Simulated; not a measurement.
## TaAgO₃: a failed or faulty run and its cure

System: TaAgO₃ (P4/mmm, 5 atoms in the cell).
Method of run 1: DFT, LDA, plane waves, PAW, no spin polarisation.

The structure derives from a Materials Project entry. The run did not end well. Text and figures count atoms from 1; the logs count them from 0 in places.

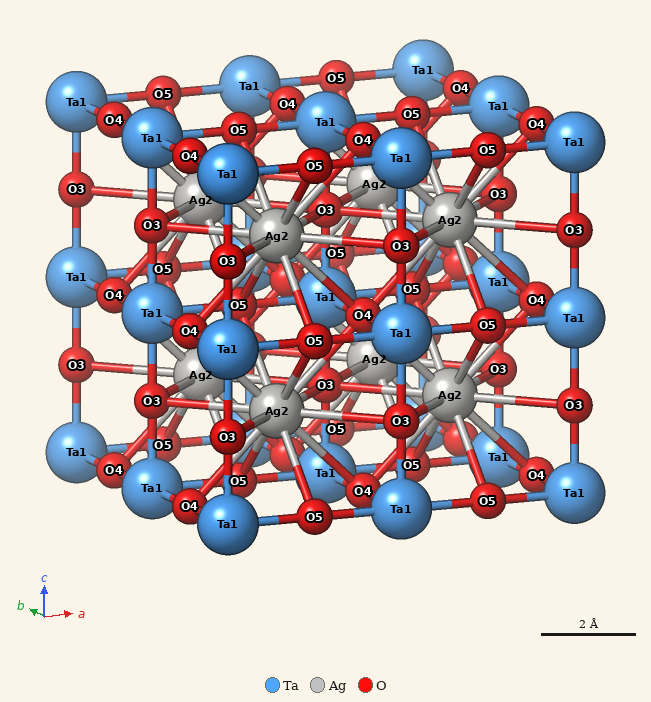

Figure 1. The input geometry (ball-and-stick view of the cell of the calculation, repeated 2 × 2 × 2, seen slightly off an axis; atoms are numbered from 1 in the order of the input).

## Input file, run 1
```yaml
crystal:
  lattice:
    - [4.0420364683, 0.0, 0.0]
    - [0.0, 4.0420364683, 0.0]
    - [0.0, 0.0, 3.831850572]
  atoms:
    - { symbol: Ta, position: [0.0, 0.0, 0.0] }
    - { symbol: Ag, position: [0.5, 0.5, 0.5] }
    - { symbol: O, position: [0.0, 0.0, 0.5] }
    - { symbol: O, position: [0.0, 0.5, 0.0] }
    - { symbol: O, position: [0.5, 0.0, 0.0] }
basis:
  ecutwfc: 520.0
kpoints:
  mp_grid: { grid: [8, 8, 8] }
hamiltonian:
  xc: lda
  pseudopotentials: { kind: paw }
scf:
  occupations: { method: gaussian, width: 0.05 }
  max_iter: 5
output:
  forces: true
  eigenvalues: true
  stress: true
```

Command:
```bash
dft run input.yaml --threads 1 --pin off --max-ram 2048MiB --backend cpu --events-out ev --progress --plain --runs-dir out
```

Hardware: 1 thread of Arm Neoverse N1, 98 GiB of memory available, shared host.

## Output, shortened to warnings, some set-up lines, iterations and results (run 1)
```
Error: did not converge after 5 iterations: dr2 = 3.47e-6 (threshold 1.00e-7), under the density mixer `msr1`, which `scf.mixing.algorithm: auto` chose by the deck's other keys (type `scf.mixing.algorithm: msr1` to keep it); raise `scf.max_iter`, which need not help a stalled SCF, or adjust the mixing (`scf.mixing`) or, under a smearing, its width (`scf.occupations.width`, in either direction: …
Basis set: ecut = 520 eV, 1687 PW (Γ)
Symmetry: 16 space group operations
k-points: 75 of 512
Initial density: superposition of atomic densities (neutral atoms: chi_scale 0, normalization atom), corrected by the library's trained network
[...]
SCF iter   1: F=—  HF=-18808.680581 eV  |F-HF|=—  |Δ(HF+E_count)|=         —  Δρ=2.04e-2  dr2=2.47e-1  ethr=1.77e-3  ⟨swp⟩=6.0  Hψ=8772  notcnv=0
SCF iter   2: F=—  HF=-18808.630890 eV  |F-HF|=—  |Δ(HF+E_count)|=   4.97e-2  Δρ=7.50e-3  dr2=3.70e-2  ethr=4.95e-4  ⟨swp⟩=2.0  Hψ=3171  notcnv=0  defer=67
SCF iter   3: F=—  HF=-18808.621806 eV  |F-HF|=—  |Δ(HF+E_count)|=   9.08e-3  Δρ=1.81e-3  dr2=1.79e-3  ethr=7.41e-5  ⟨swp⟩=5.6  Hψ=13044  notcnv=0
SCF iter   4: F=—  HF=-18808.621346 eV  |F-HF|=—  |Δ(HF+E_count)|=   4.60e-4  Δρ=3.97e-4  dr2=6.11e-5  ethr=3.59e-6  ⟨swp⟩=3.0  Hψ=11233  notcnv=0
SCF iter   5: F=—  HF=-18808.621337 eV  |F-HF|=—  |Δ(HF+E_count)|=   9.13e-6  Δρ=9.96e-5  dr2=3.47e-6  ethr=1.22e-7  ⟨swp⟩=5.9  Hψ=12874  notcnv=0
automatic band count: iteration 5 solves 30 bands in place of 29: the SCF can't look for a level among the bands left out, or has no iteration left to take one in, so it keeps every band
Error: did not converge after 5 iterations: dr2 = 3.47e-6 (threshold 1.00e-7), under the density mixer `msr1`, which `scf.mixing.algorithm: auto` chose by the deck's other keys (type `scf.mixing.algorithm: msr1` to keep it); raise `scf.max_iter`, which need not help a stalled SCF, or adjust the …
```

**What went wrong, and how is the input to be mended?**

The input was spoiled on purpose: too few SCF iterations. The cap is below what the field needs. The run did not converge: “did not converge after 5 iterations: dr2 = 3.47e-6 (threshold 1.00e-7), under the density mixer `msr1`, which `scf.mixing.algorithm: auto` chose by the deck's other keys (type `scf.mixing.algorithm: msr1` to keep it) …” Its last values are not results. Likely cause: The residual was still falling when the limit of 5 iterations cut the run off.

A run of the same system that converges differs from this input as follows (lines with − go, lines with + come):
```diff
-  max_iter: 5
```

## Output, shortened to warnings, some set-up lines, iterations and results (run 2)
```
Basis set: ecut = 520 eV, 1687 PW (Γ)
Symmetry: 16 space group operations
k-points: 75 of 512
Initial density: superposition of atomic densities (neutral atoms: chi_scale 0, normalization atom), corrected by the library's trained network
[...]
SCF iter   1: F=—  HF=-18808.680581 eV  |F-HF|=—  |Δ(HF+E_count)|=         —  Δρ=2.04e-2  dr2=2.47e-1  ethr=1.77e-3  ⟨swp⟩=6.0  Hψ=8772  notcnv=0
SCF iter   2: F=—  HF=-18808.630890 eV  |F-HF|=—  |Δ(HF+E_count)|=   4.97e-2  Δρ=7.50e-3  dr2=3.70e-2  ethr=4.95e-4  ⟨swp⟩=2.0  Hψ=3171  notcnv=0  defer=67
SCF iter   3: F=—  HF=-18808.621817 eV  |F-HF|=—  |Δ(HF+E_count)|=   9.07e-3  Δρ=1.81e-3  dr2=1.80e-3  ethr=7.41e-5  ⟨swp⟩=2.0  Hψ=3494  notcnv=0  defer=75
SCF iter   4: F=—  HF=-18808.621356 eV  |F-HF|=—  |Δ(HF+E_count)|=   4.61e-4  Δρ=3.91e-4  dr2=6.03e-5  ethr=3.60e-6  ⟨swp⟩=2.0  Hψ=3102  notcnv=0
SCF iter   5: F=—  HF=-18808.621337 eV  |F-HF|=—  |Δ(HF+E_count)|=   1.89e-5  Δρ=9.97e-5  dr2=3.45e-6  ethr=1.21e-7  ⟨swp⟩=2.0  Hψ=3883  notcnv=0
SCF iter   6: F=—  HF=-18808.621338 eV  |F-HF|=—  |Δ(HF+E_count)|=   1.06e-6  Δρ=2.35e-5  dr2=3.56e-7  ethr=6.91e-9  ⟨swp⟩=2.2  Hψ=3222  notcnv=0
SCF iter   7: F=-18808.621338 eV  HF=-18808.621338 eV  |F-HF|=9.03e-9  |Δ(HF+E_count)|=   2.99e-8  Δρ=4.68e-6  dr2=1.72e-8  ethr=2.00e-10  ⟨swp⟩=5.1  Hψ=8258  notcnv=0
SCF 1 converged in 7 iterations: F = -18808.621338 eV  dr2 = 1.72e-8
SCF converged after 7 iterations
Free energy (F): -18808.621338 eV
Harris-Foulkes:  -18808.621338 eV  (|F-HF|=9.03e-9)
Internal energy: -18808.621338 eV  (E = F + TS)
E sigma→0 (E₀):  -18808.621338 eV
Fermi energy:    11.290234 eV
--- Per-component energies (eV) ---
  E_band       = -477.454341
  E_kinetic    = 1410.739257
  E_local      = -4157.011509  (includes V_loc(G=0)·N_el)
  E_nonlocal   = 261.612352
  E_hartree    = 1683.495382
  E_xc         = -612.955522
  E_vxc        = -711.746720  (∫ρ·V_xc dr)
  E_paw        = -12364.867264  (= ΣΔE_a)
  E_vpaw       = -648.039868  (= ΣTr[D̂ρ^β])
  E_aug_tail   = 0.002381  (compensation charges beyond the density's cutoff)
  E_ewald      = -5030.910890
  E_core_change = 1.274475  (= ΣΔE_core)
  E_smearing   = -0.000000  (= −TS)
  E_closure    = 0.000000  (closes the sum)
  Σ components = -18808.621338   (vs F -18808.621338, Δ=0.00e0)
--- Forces (eV/Å), atoms counted from 1 ---
  atom   1  Ta     0.00000000     0.00000000     0.00000000
  atom   2  Ag     0.00000000    -0.00000000    -0.00000000
  atom   3  O     -0.00000000     0.00000000     0.00000000
  atom   4  O      0.00000000     0.00000000     0.00000000
  atom   5  O      0.00000000    -0.00000000    -0.00000000
  max |Σ_I F_I| component: 1.47e-28 eV/Å
--- Stress (GPa, compression-positive) ---
      -13.753375       0.000000       0.000000
        0.000000     -13.753375       0.000000
        0.000000       0.000000       5.208204
  P = ⅓ Tr σ = -7.4328 GPa (-74.328 kbar)
```

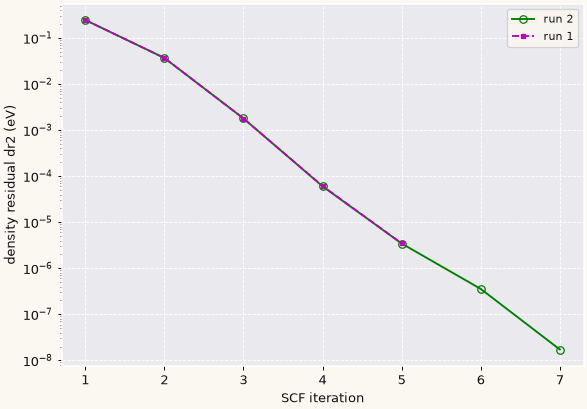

Figure 2. Convergence of the two runs: density residual dr2 against the SCF iteration. Run 2 takes 7 iterations in all, and run 1 stops after 5.

## The two runs side by side

| quantity | run 1 | run 2 |
| --- | --- | --- |
| outcome | not converged | converged |
| free energy per atom (eV) | – | −3761.7243 |
| gap on the mesh (eV) | – | 1.42 |
| pressure (GPa) | – | −7.43 |
| volume per atom (Å³) | – | 12.52 |
| largest force (eV/Å) | – | 0.000 |
| SCF iterations | – | 7 |
| irreducible k-points | – | 75 |
| plane waves at Γ | – | 1687 |
| wall time (shared host) | 20 s | 17 s |

Notes on run 2: Spin–orbit coupling is left out, which matters for Ta.
